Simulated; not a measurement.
# ZnO: how the Seebeck coefficient falls with doping

ZnO (space group P4₂/mnm, No. 136), with a = 5.517 Å and c = 3.241 Å. Bands from the unnamed code (PBEsol, 10 × 10 × 16 k-points) were interpolated to a fine mesh. The Boltzmann equation is solved for rigid bands with a constant relaxation time τ.

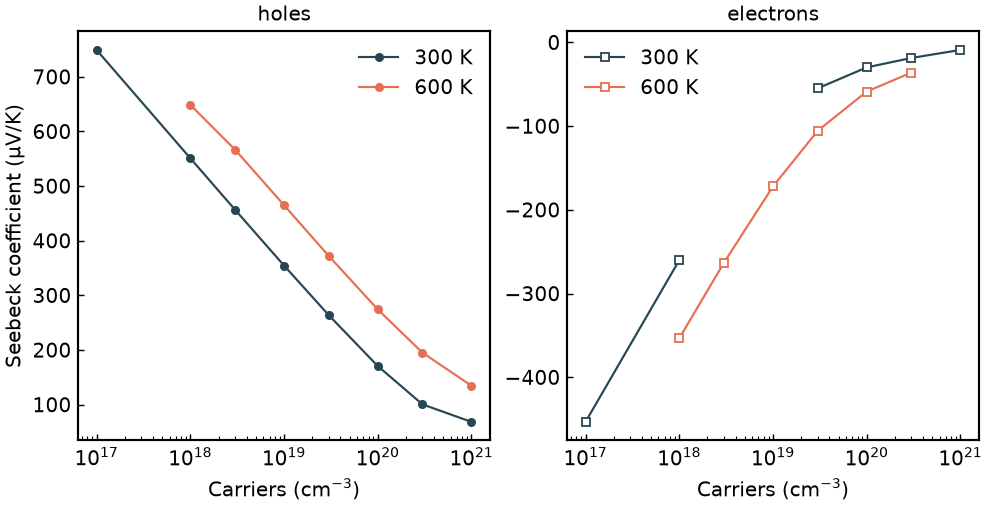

With 10²⁰ carriers per cm³ at 300 K, holes give 171 µV/K and electrons −30 µV/K. The density-of-states masses at 300 K, all valleys counted, are 1.3 m_e for holes and 0.16 m_e for electrons; the heavier side has the larger |S|. Between 10¹⁸ and 10¹⁹ cm⁻³ |S| of holes falls by 196 µV/K, close to (k_B/e) ln 10 = 198 µV/K, the step per tenfold doping when carriers are few enough for Boltzmann statistics. From 10²⁰ to 10²¹ cm⁻³ |S| of holes falls by only 102 µV/K; at the heavier doping the Fermi level lies 0.19 eV inside the band. At every doping shown |S| is larger at 600 K than at 300 K. Points that the mesh of k-points doesn't resolve are missing. Points at which carriers of both signs conduct are left out, since they hang on the gap, which PBEsol underestimates as a rule. ZnO normally takes another structure (P6₃mc).

Unless a measurement is named, the values are calculated.

Measured cost of this study's runs, whether or not they are used above (unnamed code, PBEsol, ZnO, 8 atoms, cutoff 600 eV), all on 4 threads of Arm Neoverse V2, shared host:

| run | k-mesh | dense mesh | runs | wall time |
| --- | --- | --- | --- | --- |
| SCF | 4×4×6 | – | 1 | 3.5 s |
| cell relaxation | 4×4×8 | – | 2 | 13 to 17 s each |
| SCF, dense-mesh levels and bands, from a saved state | 4×4×8 | 10×10×16 | 1 | 19 s |
| SCF and states at listed k-points, from a saved state | 4×4×8 | – | 1 | 11 s |

Each time is that of one step. Some steps read the files of earlier runs, which need not all be listed here.
